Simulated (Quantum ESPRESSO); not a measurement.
# Angle-resolved view of monolayer T-HfS2, strain -2 %, part 2 of 3

Wanted: the bands by layer, the work function or ionisation potential, and valence spectra of monolayer T-HfS2, strain -2 %. Spin–orbit coupling is left out of the bands unless a step names it.

Quantum ESPRESSO 7.5; DFT, PBEsol, plane waves, ultrasoft GBRV pseudopotentials, scalar-relativistic.

So far, gap on the k-mesh (eV): step 2 (relaxing the atoms) 1.04.

### Step 3. Self-consistent run

The self-consistent run comes first.

Input file scf.in:

```
&control
  calculation = 'scf'
  prefix = 'pes'
  outdir = './tmp'
  pseudo_dir = './pp'
  tprnfor = .true.
/
&system
  ibrav = 0
  nat = 3
  ntyp = 2
  ecutwfc = 40.0
  ecutrho = 200.0
  occupations = 'smearing'
  nbnd = 20
  smearing = 'fd'
  degauss = 0.00147
/
&electrons
  conv_thr = 1.8e-08
  mixing_beta = 0.3
  electron_maxstep = 120
  mixing_mode = 'local-TF'
/
ATOMIC_SPECIES
S 32.0600 s_pbesol_v1.4.uspp.F.UPF
Hf 178.4900 hf_pbesol_v1.uspp.F.UPF
CELL_PARAMETERS angstrom
 3.566870820 0.000000000 0.000000000
 -1.783435410 3.088999300 0.000000000
 0.000000000 0.000000000 17.858804990
ATOMIC_POSITIONS crystal
S 0.333333330 0.666666670 0.581390940
Hf 0.000000000 0.000000000 0.500000000
S 0.666666670 0.333333330 0.418609060
K_POINTS automatic
12 12 1 0 0 0
```

Command:

```console
> OMP_NUM_THREADS=1 mpirun -n 4 pw.x -nk 4 -in scf.in > scf.out
```

Log:

```text
[banner, memory and clock lines left out]
Program PWSCF v.7.5 starts

          URL

     Message from routine setup:
     using ibrav=0 with symmetry is DISCOURAGED, use correct ibrav instead

     G-vector sticks info

     bravais-lattice index     =            0
     lattice parameter (alat)  =       6.7404  a.u.
     unit-cell volume          =    1327.8658 (a.u.)^3
     number of atoms/cell      =            3
     number of atomic types    =            2
     number of electrons       =        24.00
     number of Kohn-Sham states=           20
     kinetic-energy cutoff     =      40.0000  Ry
     charge density cutoff     =     200.0000  Ry
     scf convergence threshold =      1.8E-08
     mixing beta               =       0.3000
     number of iterations used =            8  local-TF  mixing
     Exchange-correlation= SLA  PW   PSX  PSC
                           (   1   4  10   8   0   0   0)

     celldm(1)=   6.740409  celldm(2)=   0.000000  celldm(3)=   0.000000
     celldm(4)=   0.000000  celldm(5)=   0.000000  celldm(6)=   0.000000

     crystal axes: (cart. coord. in units of alat)
               a(1) = (   1.000000   0.000000   0.000000 )
               a(2) = (  -0.500000   0.866025   0.000000 )
               a(3) = (   0.000000   0.000000   5.006855 )

     reciprocal axes: (cart. coord. in units 2 pi/alat)
               b(1) = (  1.000000  0.577351 -0.000000 )
               b(2) = (  0.000000  1.154701  0.000000 )
               b(3) = (  0.000000 -0.000000  0.199726 )

     PseudoPot. # 1 for S  read from file:
     ./pp/s_pbesol_v1.4.uspp.F.UPF
     Pseudo is Ultrasoft + core correction, Zval =  6.0
     Generated by new atomic code, or converted to UPF format
     Using radial grid of  907 points,  6 beta functions with:
                l(1) =   0
                l(2) =   0
                l(3) =   1
                l(4) =   1
                l(5) =   2
                l(6) =   2
     Q(r) pseudized with  8 coefficients,  rinner =    1.300   1.300   1.300
                                                       1.300   1.300

     PseudoPot. # 2 for Hf read from file:
     ./pp/hf_pbesol_v1.uspp.F.UPF
     Pseudo is Ultrasoft + core correction, Zval = 12.0
     Generated by new atomic code, or converted to UPF format
     Using radial grid of  921 points,  8 beta functions with:
                l(1) =   0
                l(2) =   0
                l(3) =   0
                l(4) =   1
                l(5) =   1
                l(6) =   2
                l(7) =   2
                l(8) =   3
     Q(r) pseudized with  6 coefficients,  rinner =    1.200   1.200   1.200
                                                       1.200   1.200   1.200
                                                       1.200

     atomic species   valence    mass     pseudopotential
     S                 6.00    32.06000     S ( 1.00)
     Hf               12.00   178.49000     Hf( 1.00)

     12 Sym. Ops., with inversion, found

   Cartesian axes

     site n.     atom                  positions (alat units)
         1        S      tau(   1) = (  -0.0000000   0.5773500   2.9109401  )
         2        Hf     tau(   2) = (   0.0000000   0.0000000   2.5034275  )
         3        S      tau(   3) = (   0.5000000   0.2886750   2.0959149  )

     number of k points=    19  Fermi-Dirac smearing, width (Ry)=  0.0015
                       cart. coord. in units 2pi/alat
        k(    1) = (   0.0000000   0.0000000   0.0000000), wk =   0.0138889
        k(    2) = (   0.0000000   0.0962251   0.0000000), wk =   0.0833333
        k(    3) = (   0.0000000   0.1924502   0.0000000), wk =   0.0833333
        k(    4) = (   0.0000000   0.2886753   0.0000000), wk =   0.0833333
        k(    5) = (   0.0000000   0.3849004   0.0000000), wk =   0.0833333
        k(    6) = (   0.0000000   0.4811254   0.0000000), wk =   0.0833333
        k(    7) = (   0.0000000  -0.5773505   0.0000000), wk =   0.0416667
        k(    8) = (   0.0833333   0.1443376   0.0000000), wk =   0.0833333
        k(    9) = (   0.0833333   0.2405627   0.0000000), wk =   0.1666667
        k(   10) = (   0.0833333   0.3367878   0.0000000), wk =   0.1666667
        k(   11) = (   0.0833333   0.4330129   0.0000000), wk =   0.1666667
        k(   12) = (   0.0833333   0.5292380   0.0000000), wk =   0.1666667
        k(   13) = (   0.1666667   0.2886753   0.0000000), wk =   0.0833333
        k(   14) = (   0.1666667   0.3849004   0.0000000), wk =   0.1666667
        k(   15) = (   0.1666667   0.4811254   0.0000000), wk =   0.1666667
        k(   16) = (   0.1666667   0.5773505   0.0000000), wk =   0.0833333
        k(   17) = (   0.2500000   0.4330129   0.0000000), wk =   0.0833333
        k(   18) = (   0.2500000   0.5292380   0.0000000), wk =   0.1666667
        k(   19) = (   0.3333333   0.5773505   0.0000000), wk =   0.0277778

     Dense  grid:    63511 G-vectors     FFT dimensions: (  32,  32, 160)

     Smooth grid:    45453 G-vectors     FFT dimensions: (  27,  27, 135)

     Check: negative core charge=   -0.000015

     Initial potential from superposition of free atoms

     starting charge      21.9999, renormalised to      24.0000

     negative rho (up, down):  1.147E-01 0.000E+00
     Starting wfcs are   21 randomized atomic wfcs

     per-process dynamical memory:    57.7 Mb

     Self-consistent Calculation

     iteration #  1     ecut=    40.00 Ry     beta= 0.30
     Davidson diagonalization with overlap
     ethr =  1.00E-02,  avg # of iterations =  7.9

     negative rho (up, down):  1.079E-01 0.000E+00

     total energy              =    -207.22960134 Ry
     estimated scf accuracy    <       1.03110144 Ry

     iteration #  2     ecut=    40.00 Ry     beta= 0.30
     Davidson diagonalization with overlap
     ethr =  4.30E-03,  avg # of iterations =  1.0

     negative rho (up, down):  8.622E-02 0.000E+00

     total energy              =    -206.70817232 Ry
     estimated scf accuracy    <       0.70688211 Ry

     iteration #  3     ecut=    40.00 Ry     beta= 0.30
     Davidson diagonalization with overlap
     ethr =  2.95E-03,  avg # of iterations =  2.2

     negative rho (up, down):  9.040E-02 0.000E+00

     total energy              =    -206.91489424 Ry
     estimated scf accuracy    <       0.07673647 Ry

     iteration #  4     ecut=    40.00 Ry     beta= 0.30
     Davidson diagonalization with overlap
     ethr =  3.20E-04,  avg # of iterations =  5.5

     negative rho (up, down):  9.285E-02 0.000E+00

     total energy              =    -206.92771520 Ry
     estimated scf accuracy    <       0.03732035 Ry

[...]
Davidson diagonalization with overlap
     ethr =  7.91E-06,  avg # of iterations =  1.1

     negative rho (up, down):  1.117E-01 0.000E+00

     total energy              =    -206.90653116 Ry
     estimated scf accuracy    <       0.00038119 Ry

     iteration #  9     ecut=    40.00 Ry     beta= 0.30
     Davidson diagonalization with overlap
     ethr =  1.59E-06,  avg # of iterations =  2.9

     negative rho (up, down):  1.118E-01 0.000E+00

     total energy              =    -206.90655405 Ry
     estimated scf accuracy    <       0.00005424 Ry

     iteration # 10     ecut=    40.00 Ry     beta= 0.30
     Davidson diagonalization with overlap
     ethr =  2.26E-07,  avg # of iterations =  2.7

     negative rho (up, down):  1.118E-01 0.000E+00

     total energy              =    -206.90657696 Ry
     estimated scf accuracy    <       0.00002804 Ry

     iteration # 11     ecut=    40.00 Ry     beta= 0.30
     Davidson diagonalization with overlap
     ethr =  1.17E-07,  avg # of iterations =  3.4

     negative rho (up, down):  1.118E-01 0.000E+00

     total energy              =    -206.90661857 Ry
     estimated scf accuracy    <       0.00009605 Ry

     iteration # 12     ecut=    40.00 Ry     beta= 0.30
     Davidson diagonalization with overlap
     ethr =  1.17E-07,  avg # of iterations =  1.0

     negative rho (up, down):  1.117E-01 0.000E+00

     total energy              =    -206.90654173 Ry
     estimated scf accuracy    <       0.00010564 Ry

     iteration # 13     ecut=    40.00 Ry     beta= 0.30
     Davidson diagonalization with overlap
     ethr =  1.17E-07,  avg # of iterations =  3.7

     negative rho (up, down):  1.118E-01 0.000E+00

     total energy              =    -206.90657209 Ry
     estimated scf accuracy    <       0.00000680 Ry

     iteration # 14     ecut=    40.00 Ry     beta= 0.30
     Davidson diagonalization with overlap
     ethr =  2.83E-08,  avg # of iterations =  1.2

     negative rho (up, down):  1.118E-01 0.000E+00

     total energy              =    -206.90657237 Ry
     estimated scf accuracy    <       0.00000086 Ry

     iteration # 15     ecut=    40.00 Ry     beta= 0.30
     Davidson diagonalization with overlap
     ethr =  3.58E-09,  avg # of iterations =  2.9

     negative rho (up, down):  1.118E-01 0.000E+00

     total energy              =    -206.90657245 Ry
     estimated scf accuracy    <       0.00000012 Ry

     iteration # 16     ecut=    40.00 Ry     beta= 0.30
     Davidson diagonalization with overlap
     ethr =  5.12E-10,  avg # of iterations =  3.9

     negative rho (up, down):  1.118E-01 0.000E+00

     total energy              =    -206.90657251 Ry
     estimated scf accuracy    <       0.00000011 Ry

     iteration # 17     ecut=    40.00 Ry     beta= 0.30
     Davidson diagonalization with overlap
     ethr =  4.52E-10,  avg # of iterations =  2.0

     negative rho (up, down):  1.118E-01 0.000E+00

     End of self-consistent calculation

          k = 0.0000 0.0000 0.0000 (  5635 PWs)   bands (ev):

   -63.4873 -32.1919 -32.0652 -32.0651 -14.7673 -13.2872  -6.0536  -4.3912
    -4.3912  -2.7735  -1.6958  -1.6958   0.3000   0.3000   0.9789   3.2668
     3.7986   3.9960   4.0657   4.0657

          k = 0.0000 0.0962 0.0000 (  5671 PWs)   bands (ev):

   -63.4868 -32.1888 -32.0817 -32.0689 -14.6794 -13.2917  -5.9562  -4.6050
    -4.3467  -2.5736  -2.2515  -1.9172   0.3199   0.5759   1.1455   3.4192
     3.5561   3.9733   4.0212   4.2103

          k = 0.0000 0.1925 0.0000 (  5666 PWs)   bands (ev):

   -63.4852 -32.1799 -32.1262 -32.0788 -14.4321 -13.3029  -5.6925  -4.9687
    -4.2400  -3.3223  -2.3242  -2.3138   0.1239   1.1297   1.5314   3.1767
     3.8335   3.9868   4.3637   4.7746

          k = 0.0000 0.2887 0.0000 (  5658 PWs)   bands (ev):

   -63.4830 -32.1871 -32.1669 -32.0924 -14.0792 -13.3086  -5.5116  -5.1232
    -4.2926  -4.1470  -2.6427  -2.3631  -0.1916   1.6668   1.9283   3.3549
     4.1020   4.3957   4.9084   5.4618

          k = 0.0000 0.3849 0.0000 (  5676 PWs)   bands (ev):

   -63.4809 -32.2460 -32.1552 -32.1060 -13.7401 -13.2606  -5.9307  -5.1060
    -4.4325  -4.1420  -2.7762  -2.7226  -0.4512   2.1042   2.2941   4.0685
     4.3504   4.8879   5.2279   5.8207

          k = 0.0000 0.4811 0.0000 (  5694 PWs)   bands (ev):

   -63.4793 -32.2889 -32.1464 -32.1159 -13.5876 -13.0920  -6.4952  -5.0291
    -4.2008  -4.1964  -3.0631  -2.7828  -0.5985   2.4363   2.5942   4.4301
     4.5832   5.0834   5.0961   6.1558

          k = 0.0000-0.5774 0.0000 (  5698 PWs)   bands (ev):

   -63.4787 -32.3045 -32.1431 -32.1194 -13.5633 -12.9876  -6.7255  -4.9168
    -4.2260  -4.2159  -3.1267  -2.7711  -0.6477   2.5741   2.7028   4.3945
     4.6233   4.6753   5.9641   6.5501

          k = 0.0833 0.1443 0.0000 (  5667 PWs)   bands (ev):

   -63.4857 -32.1827 -32.1113 -32.0765 -14.5115 -13.2998  -5.7718  -4.8733
    -4.2876  -2.9447  -2.3588  -2.3311   0.5657   0.5659   1.5017   3.3116
     3.6593   3.8673   4.2471   4.6349

          k = 0.0833 0.2406 0.0000 (  5665 PWs)   bands (ev):

[...]
3.7204   4.1885   4.7389   5.2332

          k = 0.0833 0.3368 0.0000 (  5676 PWs)   bands (ev):

[...]
4.0887   4.8234   5.3558   5.8757

          k = 0.0833 0.4330 0.0000 (  5668 PWs)   bands (ev):

[...]
4.7930   5.1179   5.6644   5.7480

          k = 0.0833 0.5292 0.0000 (  5688 PWs)   bands (ev):

[...]
4.7738   4.9898   5.7681   6.7632

          k = 0.1667 0.2887 0.0000 (  5661 PWs)   bands (ev):

[...]
3.9640   4.7203   5.3245   5.7853

          k = 0.1667 0.3849 0.0000 (  5657 PWs)   bands (ev):

[...]
4.7132   5.4209   5.8934   6.2597

          k = 0.1667 0.4811 0.0000 (  5680 PWs)   bands (ev):

[...]
5.2006   5.5289   6.0549   6.4163

          k = 0.1667 0.5774 0.0000 (  5680 PWs)   bands (ev):

   -63.4782 -32.2839 -32.1577 -32.1404 -13.4180 -13.0445  -6.3804  -5.1602
    -4.2707  -4.0687  -3.7456  -3.2007   0.2720   2.2977   2.3239   3.9585
     4.9190   5.6212   6.1066   7.2879

          k = 0.2500 0.4330 0.0000 (  5663 PWs)   bands (ev):

   -63.4787 -32.2586 -32.1669 -32.1428 -13.2928 -13.2878  -5.8838  -5.3303
    -4.5102  -3.9950  -3.9728  -3.0411   0.8868   1.3153   2.5741   3.6230
     5.2467   6.0574   6.2326   6.4505

          k = 0.2500 0.5292 0.0000 (  5681 PWs)   bands (ev):

   -63.4780 -32.2606 -32.1911 -32.1389 -13.2834 -13.1285  -5.9779  -5.3058
    -4.8200  -3.9324  -3.8028  -3.3459   0.8611   1.7638   2.3064   3.8490
     4.9280   6.1887   6.5331   7.0990

          k = 0.3333 0.5774 0.0000 (  5661 PWs)   bands (ev):

   -63.4777 -32.2307 -32.2307 -32.1373 -13.1763 -13.1763  -5.6208  -5.3535
    -5.3535  -3.7207  -3.7207  -3.6280   1.1165   1.9072   1.9072   4.3165
     4.3165   6.2530   7.3323   7.5979

     the Fermi energy is    -1.1378 ev

!    total energy              =    -206.90657253 Ry
     estimated scf accuracy    <          1.2E-09 Ry
     smearing contrib. (-TS)   =      -0.00000000 Ry
     internal energy E=F+TS    =    -206.90657253 Ry

     The total energy is F=E-TS. E is the sum of the following terms:
     one-electron contribution =    -644.47282068 Ry
     hartree contribution      =     322.27012180 Ry
     xc contribution           =     -92.05723480 Ry
     ewald contribution        =     207.35336114 Ry

     convergence has been achieved in  17 iterations

     negative rho (up, down):  1.118E-01 0.000E+00

     Forces acting on atoms (cartesian axes, Ry/au):

     atom    1 type  1   force =     0.00000000   -0.00000000    0.00200206
     atom    2 type  2   force =     0.00000000    0.00000000    0.00000000
     atom    3 type  1   force =     0.00000000   -0.00000000   -0.00200206

     Total force =     0.002831     Total SCF correction =     0.000055

     XML data file, charge density, pseudopotentials, collected wavefunctions

                                        0.00s GPU  (     351 calls)
```

The job ended after 25 s (4 MPI ranks of Arm Neoverse V2, shared host; 1.7 min of CPU time).

Numbers from this step:

```
free energy       : -2815.1073 eV
Fermi energy      : -1.138 eV
gap on the k-mesh : 1.048 eV
```

### Step 4. Planar potential and vacuum level

pp.x writes the bare plus Hartree potential and average.x takes its planar mean, whose flat part in the vacuum is the vacuum level.

Input file pp.in:

```
&inputpp
  prefix = 'pes'
  outdir = './tmp'
  filplot = 'v.dat'
  plot_num = 11
/
```

Input file average.in:

```
1
v.dat
1.0
400
3
3.779
```

Command:

```console
> OMP_NUM_THREADS=1 pp.x -in pp.in > pp.out
> OMP_NUM_THREADS=1 average.x < average.in > average.out
```

Log:

```text
[banner, memory and clock lines left out]
Program POST-PROC v.7.5 starts

          URL

     ./tmp/pes.save/

     IMPORTANT: XC functional enforced from input :
     Exchange-correlation= PBESOL
                           (   1   4  10   8   0   0   0)
     Any further DFT definition will be discarded
     Please, verify this is what you really want

     G-vector sticks info

     Check: negative core charge=   -0.000015

     negative rho (up, down):  1.118E-01 0.000E+00

     Calling punch_plot, plot_num =  11
     Writing data to file  v.dat
     Message from routine chdens:
     namelist plot not found or invalid, exiting
```

Wall time 2 s (1 MPI rank).

Numbers from this step:

- ionisation potential, upper face: 6.269 eV
- upper vacuum level less the lowest empty level (Kohn–Sham affinity): 5.221 eV
- ionisation potential, lower face: 6.269 eV

From the valence-band maximum. Planar mean, electrostatic potential against z:

```csv
z (Å),"planar mean, electrostatic potential (eV)"
0,6.27
2,6.27
4,6.27
6,5.89
8,-6.36
10,-7.73
12,6.03
14,6.27
16,6.27
```

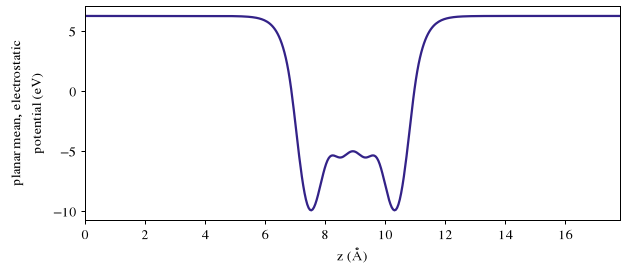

Planar mean, electrostatic potential against z.

(Continued in part 3 of 3.)

[Logs are printed without paths, hosts, clocks, repeated set-up lines and the standing remarks that a program may print on its own settings, such as how far it seeks lower states.]

[Hosts, paths, dates, database ids (printed as entryN), source tags and the programs' standing remarks are cut or masked in the printed files.]

[Maps of the electrostatic potential energy from the unnamed code leave out the sawtooth potential of an applied field or a dipole correction, so their vacuum need not be flat; work functions include it.]
